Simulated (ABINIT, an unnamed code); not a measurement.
# In (I4/mmm): phonons by linear response, part 3 of 5

How does In (I4/mmm) vibrate, and is this structure a minimum?

ABINIT 10.8.3; DFT PBE, scalar-relativistic, plane waves, PseudoDojo norm-conserving pseudopotentials.

So far. Step 3 (Relaxation): The volume changes by +5.3 % in this run and stands +5.3 % from the first cell. Step 4 (Self-consistent run for the response): The cell stands at -1.0 GPa: the relaxation ran with a smoothed and higher cutoff, and the difference is a stress of the finite basis. The relaxed cell has a = 3.291, c = 5.085 Å (conventional setting).

**6. Phonons on a q mesh**

Linear response treats each wavevector of the 3×3×4 mesh in the unit cell; the first-order potentials are kept for the electron-phonon matrix elements.

Input file dfpt_q.abi:

```
ndtset 13

# wavevectors
qpt1 0.3333333333 0.0 0.0
qpt2 0.3333333333 0.3333333333 0.0
qpt3 -0.3333333333 0.3333333333 0.0
qpt4 0.0 0.0 0.25
qpt5 0.3333333333 0.0 0.25
qpt6 -0.3333333333 0.0 0.25
qpt7 0.3333333333 0.3333333333 0.25
qpt8 -0.3333333333 0.3333333333 0.25
qpt9 -0.3333333333 -0.3333333333 0.25
qpt10 0.0 0.0 0.5
qpt11 0.3333333333 0.0 0.5
qpt12 0.3333333333 0.3333333333 0.5
qpt13 -0.3333333333 0.3333333333 0.5

# displacements
getwfk_filepath "gso_WFK"
getwfq_filepath "gso_WFK"
kptopt 3
nqpt 1
rfphon 1
rfatpol 1 1
rfdir 1 1 1
tolvrs 1.0d-10
prtwf 0
prtpot 1

# basis, mesh and filling
ecut 31.0
ngkpt 12 12 12
nshiftk 1
shiftk 0.0 0.0 0.0
istwfk *1
occopt 7
tsmear 0.01
nband 12
nstep 100
diemac 1000000.0
prtebands 0
prtgsr 0

# cell and atoms
acell 3*1.0 Angstrom
rprim 
    -1.645555188 1.645555188 2.542371243
    1.645555188 -1.645555188 2.542371243
    1.645555188 1.645555188 -2.542371243
ntypat 1
znucl 49
natom 1
typat 1
xred 
    0.0 0.0 0.0
pp_dirpath "./pseudo"
pseudos "In.upf"
```

Started as:

```console
$ OMP_NUM_THREADS=1 mpirun -n 16 abinit dfpt_q.abi > dfpt_q.log
```

Numbers of over 12 decimals in the logs are rounded to 6 here.

dfpt_q.abo, the main output file:

```text
[banners, grids, parts of the stress and lines that vanish by symmetry left out]
- input  file    -> dfpt_q.abi
- output file    -> dfpt_q.abo
- root for input  files -> dfpt_qi
[...]
DATASET    1 : space group I4/m m m (#139); Bravais tI (body-center tetrag.)
[...]
nfft =       46656          nkpt =        1728
[...]
DATASET    2 : space group I4/m m m (#139); Bravais tI (body-center tetrag.)
[...]
nfft =       46656          nkpt =        1728
[...]
DATASET    3 : space group I4/m m m (#139); Bravais tI (body-center tetrag.)
[...]
nfft =       46656          nkpt =        1728
[...]
DATASET    4 : space group I4/m m m (#139); Bravais tI (body-center tetrag.)
[...]
nfft =       46656          nkpt =        1728
[...]
DATASET   12 : space group I4/m m m (#139); Bravais tI (body-center tetrag.)
[...]
nfft =       46656          nkpt =        1728
[...]
DATASET   13 : space group I4/m m m (#139); Bravais tI (body-center tetrag.)
[...]
nfft =       46656          nkpt =        1728
[...]
== DATASET  1 ==================================================================
[...]
cutoff_energies: {ecut:  31.0, pawecutdg:  -1.0, }
[...]
Perturbation : displacement of atom   1   along direction   1
[...]
-ETOT  1   4.566801     -1.117E+04 2.186E+01 1.267E+03
 ETOT  2   1.003093     -3.564E+00 1.544E-01 5.695E+02
 ETOT  3  0.969697     -3.340E-02 1.192E-03 1.092E+02
 ETOT  4  0.964208     -5.489E-03 5.541E-04 4.726E+00
 ETOT  5  0.963513     -6.955E-04 1.295E-05 2.266E-01
[...]
At SCF step   12       vres2   =  1.33E-12 < tolvrs=  1.00E-10 =>converged.
[...]
Perturbation : displacement of atom   1   along direction   2
[...]
-ETOT  1   3.758776     -1.090E+04 2.208E+01 1.867E+02
[...]
At SCF step   12       vres2   =  2.05E-12 < tolvrs=  1.00E-10 =>converged.
[...]
Phonon wavevector (reduced coordinates) :  0.33333  0.00000  0.00000
 Phonon energies in Hartree :
[...]
Phonon frequencies in cm-1    :
-  2.095138E+01  3.121222E+01  9.112864E+01
[...]
== DATASET  2 ==================================================================
[...]
cutoff_energies: {ecut:  31.0, pawecutdg:  -1.0, }
[...]
Perturbation : displacement of atom   1   along direction   1
[...]
-ETOT  1   4.542514     -1.104E+04 2.201E+01 1.056E+02
[...]
At SCF step   12       vres2   =  3.44E-12 < tolvrs=  1.00E-10 =>converged.
[...]
Perturbation : displacement of atom   1   along direction   3
[...]
-ETOT  1   3.951598     -1.094E+04 2.194E+01 1.443E+02
[...]
At SCF step   11       vres2   =  6.66E-11 < tolvrs=  1.00E-10 =>converged.
[...]
Phonon wavevector (reduced coordinates) :  0.33333  0.33333  0.00000
 Phonon energies in Hartree :
[...]
Phonon frequencies in cm-1    :
-  4.542441E+01  8.232882E+01  8.644150E+01
[...]
== DATASET  3 ==================================================================
[...]
cutoff_energies: {ecut:  31.0, pawecutdg:  -1.0, }
[...]
Perturbation : displacement of atom   1   along direction   1
[...]
-ETOT  1   4.389223     -1.107E+04 2.225E+01 1.261E+03
[...]
Perturbation : displacement of atom   1   along direction   3
[...]
-ETOT  1   4.014987     -1.095E+04 2.173E+01 1.814E+02
[...]
Phonon wavevector (reduced coordinates) : -0.33333  0.33333  0.00000
 Phonon energies in Hartree :
[...]
Phonon frequencies in cm-1    :
-  3.895816E+01  5.809800E+01  8.545139E+01
[...]
== DATASET  4 ==================================================================
[...]
cutoff_energies: {ecut:  31.0, pawecutdg:  -1.0, }
[...]
Perturbation : displacement of atom   1   along direction   1
[...]
-ETOT  1   3.843176     -1.092E+04 2.188E+01 1.683E+02
[...]
Perturbation : displacement of atom   1   along direction   3
[...]
-ETOT  1   4.228760     -1.108E+04 2.228E+01 3.637E+03
[...]
Phonon wavevector (reduced coordinates) :  0.00000  0.00000  0.25000
 Phonon energies in Hartree :
[...]
Phonon frequencies in cm-1    :
-  3.026798E+01  4.392202E+01  7.235980E+01
[...]
== DATASET  5 ==================================================================
[...]
Perturbation : displacement of atom   1   along direction   1
[...]
-ETOT  1   4.728073     -1.111E+04 2.215E+01 1.366E+02
[...]
Perturbation : displacement of atom   1   along direction   2
[...]
-ETOT  1   3.936501     -1.093E+04 2.199E+01 1.519E+02
[...]
Perturbation : displacement of atom   1   along direction   3
[...]
-ETOT  1   4.270109     -1.099E+04 2.209E+01 1.271E+02
[...]
Phonon wavevector (reduced coordinates) :  0.33333  0.00000  0.25000
 Phonon energies in Hartree :
[...]
Phonon frequencies in cm-1    :
-  4.407783E+01  6.782368E+01  9.675914E+01
[...]
== DATASET  6 ==================================================================
[...]
Perturbation : displacement of atom   1   along direction   1
[...]
-ETOT  1   4.601595     -1.126E+04 2.179E+01 7.521E+03
[...]
Perturbation : displacement of atom   1   along direction   2
[...]
-ETOT  1   3.718331     -1.090E+04 2.225E+01 1.919E+02
[...]
Perturbation : displacement of atom   1   along direction   3
[...]
-ETOT  1   4.310210     -1.112E+04 2.179E+01 4.283E+03
[...]
Phonon wavevector (reduced coordinates) : -0.33333  0.00000  0.25000
 Phonon energies in Hartree :
[...]
Phonon frequencies in cm-1    :
-  2.426187E+01  3.427297E+01  7.375852E+01
[...]
== DATASET  7 ==================================================================
[...]
Phonon wavevector (reduced coordinates) :  0.33333  0.33333  0.25000
 Phonon energies in Hartree :
[...]
Phonon frequencies in cm-1    :
-  4.713940E+01  8.048956E+01  9.402910E+01
[...]
== DATASET  8 ==================================================================
[...]
Phonon wavevector (reduced coordinates) : -0.33333  0.33333  0.25000
 Phonon energies in Hartree :
[...]
Phonon frequencies in cm-1    :
-  3.599907E+01  6.904739E+01  9.461830E+01
[...]
== DATASET  9 ==================================================================
[...]
Phonon wavevector (reduced coordinates) : -0.33333 -0.33333  0.25000
 Phonon energies in Hartree :
[...]
Phonon frequencies in cm-1    :
-  3.999691E+01  4.289246E+01  8.030030E+01
[...]
== DATASET 10 ==================================================================
[...]
Perturbation : displacement of atom   1   along direction   3
[...]
-ETOT  1   4.712362     -1.106E+04 2.234E+01 1.248E+02
[...]
Phonon wavevector (reduced coordinates) :  0.00000  0.00000  0.50000
 Phonon energies in Hartree :
[...]
Phonon frequencies in cm-1    :
-  4.353833E+01  7.160049E+01  1.081870E+02
[...]
== DATASET 11 ==================================================================
[...]
Perturbation : displacement of atom   1   along direction   1
[...]
-ETOT  1   4.692223     -1.111E+04 2.211E+01 1.501E+02
[...]
Perturbation : displacement of atom   1   along direction   2
[...]
-ETOT  1   3.896072     -1.092E+04 2.190E+01 1.699E+02
[...]
Perturbation : displacement of atom   1   along direction   3
[...]
-ETOT  1   4.775121     -1.114E+04 2.207E+01 2.731E+02
[...]
Phonon wavevector (reduced coordinates) :  0.33333  0.00000  0.50000
 Phonon energies in Hartree :
[...]
Phonon frequencies in cm-1    :
-  4.005127E+01  4.938123E+01  1.011986E+02
[...]
== DATASET 12 ==================================================================
[...]
cutoff_energies: {ecut:  31.0, pawecutdg:  -1.0, }
[...]
Perturbation : displacement of atom   1   along direction   1
[...]
-ETOT  1   4.454514     -1.108E+04 2.207E+01 5.317E+02
[...]
Perturbation : displacement of atom   1   along direction   3
[...]
-ETOT  1   4.775679     -1.121E+04 2.224E+01 1.084E+03
[...]
Phonon wavevector (reduced coordinates) :  0.33333  0.33333  0.50000
 Phonon energies in Hartree :
[...]
Phonon frequencies in cm-1    :
-  4.472199E+01  5.915411E+01  8.253033E+01
[...]
== DATASET 13 ==================================================================
[...]
cutoff_energies: {ecut:  31.0, pawecutdg:  -1.0, }
[...]
Perturbation : displacement of atom   1   along direction   1
[...]
-ETOT  1   4.526063     -1.108E+04 2.221E+01 1.015E+02
[...]
At SCF step   11       vres2   =  2.28E-11 < tolvrs=  1.00E-10 =>converged.
[...]
Perturbation : displacement of atom   1   along direction   3
[...]
-ETOT  1   4.684647     -1.109E+04 2.217E+01 1.186E+02
[...]
ETOT 10   1.152568     -1.637E-11 9.659E-07 1.732E-10
 ETOT 11   1.152568      1.273E-11 4.213E-08 2.974E-12
 At SCF step   11       vres2   =  2.97E-12 < tolvrs=  1.00E-10 =>converged.
[...]
Phonon wavevector (reduced coordinates) : -0.33333  0.33333  0.50000
 Phonon energies in Hartree :
[...]
Phonon frequencies in cm-1    :
-  5.450756E+01  6.909462E+01  8.658573E+01
[...]
fcart3     0.0000000000E+00  0.0000000000E+00  0.0000000000E+00
            fcart4     0.0000000000E+00  0.0000000000E+00  0.0000000000
================================================================================
```

Numbers from this step:

```yaml
lowest_mode_on_the_q_mesh_acoustic_ones_at_the_zone_centre_apart: 20.95 cm⁻¹
```

Frequencies (cm⁻¹) before the sum rule at the irreducible wavevectors but Γ, which is solved apart; negative means imaginary. Frequencies by wavevector:

```csv
q (fractions),star,mode 1,mode 2,mode 3
0.3333 0 0,4,20.95,31.21,91.13
0.3333 0.3333 0,2,45.42,82.33,86.44
-0.3333 0.3333 0,2,38.96,58.1,85.45
0 0 0.25,2,30.27,43.92,72.36
0.3333 0 0.25,4,44.08,67.82,96.76
-0.3333 0 0.25,4,24.26,34.27,73.76
0.3333 0.3333 0.25,2,47.14,80.49,94.03
-0.3333 0.3333 0.25,4,36,69.05,94.62
-0.3333 -0.3333 0.25,2,40,42.89,80.3
0 0 0.5,1,43.54,71.6,108.2
0.3333 0 0.5,4,40.05,49.38,101.2
0.3333 0.3333 0.5,2,44.72,59.15,82.53
-0.3333 0.3333 0.5,2,54.51,69.09,86.59
```

**7. Interpolated phonon bands**

anaddb transforms the dynamical matrices to force constants and back along the path; points of the mesh come back as solved, but for the sum rule and, in polar crystals, the LO-TO term at Γ; the rest is interpolation.

Input file anaddb.abi:

```
ddb_filepath "all_DDB"
output_file "anaddb.abo"
outdata_prefix "anaddb"
ifcflag 1
ngqpt 3 3 4
nqshft 1
q1shft 0.0 0.0 0.0
asr 1
chneut 0
dipdip 0
dipquad 0
quadquad 0
enunit 0
eivec 0
nph1l 94
qph1l 
    0.0 0.0 0.0 1.0
    0.0 0.0 0.05 1.0
    0.0 0.0 0.1 1.0
    0.0 0.0 0.15 1.0
    0.0 0.0 0.2 1.0
    0.0 0.0 0.25 1.0
    0.0 0.0 0.3 1.0
    0.0 0.0 0.35 1.0
    0.0 0.0 0.4 1.0
    0.0 0.0 0.45 1.0
    0.0 0.0 0.5 1.0
    0.025 0.025 0.475 1.0
    0.05 0.05 0.45 1.0
    0.075 0.075 0.425 1.0
    0.1 0.1 0.4 1.0
    0.125 0.125 0.375 1.0
    0.15 0.15 0.35 1.0
    0.175 0.175 0.325 1.0
    0.2 0.2 0.3 1.0
    0.225 0.225 0.275 1.0
    0.25 0.25 0.25 1.0
    0.225 0.275 0.225 1.0
    0.2 0.3 0.2 1.0
    0.175 0.325 0.175 1.0
    0.15 0.35 0.15 1.0
    0.125 0.375 0.125 1.0
    0.1 0.4 0.1 1.0
    0.075 0.425 0.075 1.0
    0.05 0.45 0.05 1.0
    0.025 0.475 0.025 1.0
    0.0 0.5 0.0 1.0
    0.0 0.45 0.0 1.0
    0.0 0.4 0.0 1.0
    0.0 0.35 0.0 1.0
    0.0 0.3 0.0 1.0
    0.0 0.25 0.0 1.0
    0.0 0.2 0.0 1.0
    0.0 0.15 0.0 1.0
    0.0 0.1 0.0 1.0
    0.0 0.05 0.0 1.0
    0.0 0.0 0.0 1.0
    0.05 0.05 -0.05 1.0
    0.1 0.1 -0.1 1.0
    0.15 0.15 -0.15 1.0
    0.2 0.2 -0.2 1.0
    0.25 0.25 -0.25 1.0
    0.3 0.3 -0.3 1.0
    0.35 0.35 -0.35 1.0
    0.4 0.4 -0.4 1.0
    0.45 0.45 -0.45 1.0
    0.5 0.5 -0.5 1.0
    0.48547338 0.51452662 -0.48547338 1.0
    0.47094677 0.52905323 -0.47094677 1.0
    0.45642015 0.54357985 -0.45642015 1.0
    0.44189353 0.55810647 -0.44189353 1.0
    0.42736691 0.57263309 -0.42736691 1.0
    0.4128403 0.5871597 -0.4128403 1.0
    0.39831368 0.60168632 -0.39831368 1.0
    0.38378706 0.61621294 -0.38378706 1.0
    0.36926045 0.63073955 -0.36926045 1.0
    0.35473383 0.64526617 -0.35473383 1.0
    -0.35473383 0.35473383 0.35473383 1.0
    -0.31926045 0.31926045 0.31926045 1.0
    -0.28378706 0.28378706 0.28378706 1.0
    -0.24831368 0.24831368 0.24831368 1.0
    -0.2128403 0.2128403 0.2128403 1.0
    -0.17736691 0.17736691 0.17736691 1.0
    -0.14189353 0.14189353 0.14189353 1.0
    -0.10642015 0.10642015 0.10642015 1.0
    -0.07094677 0.07094677 0.07094677 1.0
    -0.03547338 0.03547338 0.03547338 1.0
    0.0 0.0 0.0 1.0
    0.0 0.0 0.5 1.0
    -0.02094677 0.02094677 0.5 1.0
    -0.04189353 0.04189353 0.5 1.0
    -0.0628403 0.0628403 0.5 1.0
    -0.08378706 0.08378706 0.5 1.0
    -0.10473383 0.10473383 0.5 1.0
    -0.12568059 0.12568059 0.5 1.0
    -0.14662736 0.14662736 0.5 1.0
    -0.16757413 0.16757413 0.5 1.0
    -0.18852089 0.18852089 0.5 1.0
    -0.20946766 0.20946766 0.5 1.0
    0.5 0.5 -0.20946766 1.0
    0.5 0.5 -0.23852089 1.0
    0.5 0.5 -0.26757413 1.0
    0.5 0.5 -0.29662736 1.0
    0.5 0.5 -0.32568059 1.0
    0.5 0.5 -0.35473383 1.0
    0.5 0.5 -0.38378706 1.0
    0.5 0.5 -0.4128403 1.0
    0.5 0.5 -0.44189353 1.0
    0.5 0.5 -0.47094677 1.0
    0.5 0.5 -0.5 1.0
```

Input file mrgddb.in:

```
all_DDB
merged
14
dfpt_gammao_DDB
dfpt_qo_DS1_DDB
dfpt_qo_DS2_DDB
dfpt_qo_DS3_DDB
dfpt_qo_DS4_DDB
dfpt_qo_DS5_DDB
dfpt_qo_DS6_DDB
dfpt_qo_DS7_DDB
dfpt_qo_DS8_DDB
dfpt_qo_DS9_DDB
dfpt_qo_DS10_DDB
dfpt_qo_DS11_DDB
dfpt_qo_DS12_DDB
dfpt_qo_DS13_DDB
```

Started as:

```console
$ mrgddb < mrgddb.in > mrgddb.log
$ OMP_NUM_THREADS=1 anaddb anaddb.abi > anaddb.log
```

anaddb.abo, the main output file:

```text
[banners, grids, parts of the stress and lines that vanish by symmetry left out]
-outvars_anaddb: echo values of input variables ----------------------

 Flags :
[...]
Phonon wavevector (reduced coordinates) :  0.00000  0.00000  0.00000
 Phonon energies in Hartree :
[...]
Phonon frequencies in cm-1    :
-  0.000000E+00  0.000000E+00  0.000000E+00
[...]
Phonon wavevector (reduced coordinates) :  0.00000  0.00000  0.05000
 Phonon energies in Hartree :
[...]
Phonon frequencies in cm-1    :
-  6.459613E+00  7.997674E+00  1.505463E+01
[...]
Phonon wavevector (reduced coordinates) :  0.00000  0.00000  0.10000
 Phonon energies in Hartree :
[...]
Phonon frequencies in cm-1    :
-  1.280579E+01  1.633919E+01  3.002126E+01
[...]
Phonon wavevector (reduced coordinates) :  0.00000  0.00000  0.15000
 Phonon energies in Hartree :
[...]
Phonon frequencies in cm-1    :
-  1.891748E+01  2.519220E+01  4.474475E+01
[...]
Phonon wavevector (reduced coordinates) :  0.00000  0.00000  0.20000
 Phonon energies in Hartree :
[...]
Phonon frequencies in cm-1    :
-  2.466112E+01  3.445643E+01  5.895767E+01
[...]
Phonon wavevector (reduced coordinates) :  0.00000  0.00000  0.25000
 Phonon energies in Hartree :
[...]
Phonon frequencies in cm-1    :
-  2.989046E+01  4.377410E+01  7.227011E+01
  Phonon wavevector (reduced coordinates) :  0.00000  0.00000  0.30000
 Phonon energies in Hartree :
[...]
Phonon frequencies in cm-1    :
-  3.445172E+01  5.260659E+01  8.419542E+01
  Phonon wavevector (reduced coordinates) :  0.00000  0.00000  0.35000
 Phonon energies in Hartree :
[...]
Phonon frequencies in cm-1    :
-  3.819318E+01  6.033556E+01  9.420278E+01
  Phonon wavevector (reduced coordinates) :  0.00000  0.00000  0.40000
 Phonon energies in Hartree :
[...]
Phonon frequencies in cm-1    :
-  4.097775E+01  6.636269E+01  1.017835E+02
  Phonon wavevector (reduced coordinates) :  0.00000  0.00000  0.45000
 Phonon energies in Hartree :
[...]
Phonon frequencies in cm-1    :
-  4.269586E+01  7.019502E+01  1.065171E+02
  Phonon wavevector (reduced coordinates) :  0.00000  0.00000  0.50000
 Phonon energies in Hartree :
[...]
Phonon frequencies in cm-1    :
-  4.327673E+01  7.150985E+01  1.081271E+02
  Phonon wavevector (reduced coordinates) :  0.02500  0.02500  0.47500
 Phonon energies in Hartree :
[...]
Phonon frequencies in cm-1    :
-  4.334439E+01  7.173691E+01  1.078921E+02
  Phonon wavevector (reduced coordinates) :  0.05000  0.05000  0.45000
 Phonon energies in Hartree :
[...]
Phonon frequencies in cm-1    :
-  4.354363E+01  7.240768E+01  1.071920E+02
  Phonon wavevector (reduced coordinates) :  0.07500  0.07500  0.42500
 Phonon energies in Hartree :
[...]
Phonon frequencies in cm-1    :
-  4.386358E+01  7.349208E+01  1.060416E+02
[...]
Phonon wavevector (reduced coordinates) :  0.45642  0.54358 -0.45642
 Phonon energies in Hartree :
[...]
Phonon frequencies in cm-1    :
-  4.113571E+01  4.884529E+01  9.173473E+01
  Phonon wavevector (reduced coordinates) :  0.44189  0.55811 -0.44189
 Phonon energies in Hartree :
[...]
Phonon frequencies in cm-1    :
-  4.107401E+01  5.378205E+01  9.105731E+01
  Phonon wavevector (reduced coordinates) :  0.42737  0.57263 -0.42737
 Phonon energies in Hartree :
[...]
Phonon frequencies in cm-1    :
-  4.092413E+01  5.919155E+01  9.016924E+01
  Phonon wavevector (reduced coordinates) :  0.41284  0.58716 -0.41284
 Phonon energies in Hartree :
[...]
Phonon frequencies in cm-1    :
-  4.064419E+01  6.474649E+01  8.905942E+01
  Phonon wavevector (reduced coordinates) :  0.39831  0.60169 -0.39831
 Phonon energies in Hartree :
[...]
Phonon frequencies in cm-1    :
-  4.019295E+01  7.019871E+01  8.771605E+01
  Phonon wavevector (reduced coordinates) :  0.38379  0.61621 -0.38379
 Phonon energies in Hartree :
[...]
Phonon frequencies in cm-1    :
-  3.953325E+01  7.536210E+01  8.612754E+01
[...]
Phonon wavevector (reduced coordinates) :  0.50000  0.50000 -0.47095
 Phonon energies in Hartree :
[...]
Phonon frequencies in cm-1    :
-  3.595426E+01  4.738368E+01  9.238103E+01
  Phonon wavevector (reduced coordinates) :  0.50000  0.50000 -0.50000
 Phonon energies in Hartree :
[...]
Phonon frequencies in cm-1    :
-  4.113691E+01  4.113691E+01  9.258752E+01
-
```

This step gave:

```
lowest frequency on the path : -6.022 cm⁻¹
```

Anaddb. Phonon branches along the path, in cm⁻¹:

| point | branch 1 | branch 2 | branch 3 |
| --- | --- | --- | --- |
| Γ | 0 | 0 | 0 |
| X | 43 | 72 | 108 |
| P | 48 | 88 | 88 |
| N | 27 | 38 | 107 |
| Γ | 0 | 0 | 0 |
| M | 41 | 41 | 93 |
| S | 38 | 82 | 84 |
| jump to S0 | 38 | 82 | 84 |
| Γ | 0 | 0 | 0 |
| jump to X | 43 | 72 | 108 |
| R | 66 | 72 | 91 |
| jump to G | 64 | 72 | 90 |
| M | 41 | 41 | 93 |

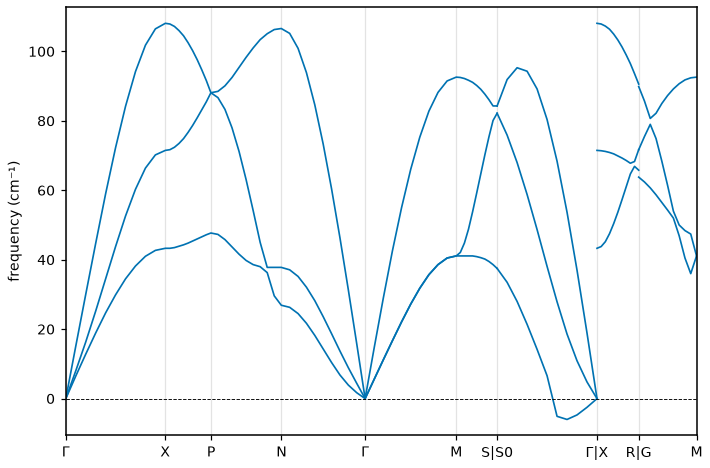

Phonon branches along the path.

The path dips to 6i cm⁻¹ between the solved wavevectors, whose modes are all real, so the dip may come from the interpolation.

(Part 3 of 5 ends here.)

[Host names and launcher messages were left out of these logs when they were recorded.]

[Logs are printed without paths, hosts, clocks, repeated set-up lines and the standing remarks that a program may print on its own settings, such as how far it seeks lower states.]

[Hosts, paths, dates, database ids (printed as entryN), source tags and the programs' standing remarks are cut or masked in the printed files.]
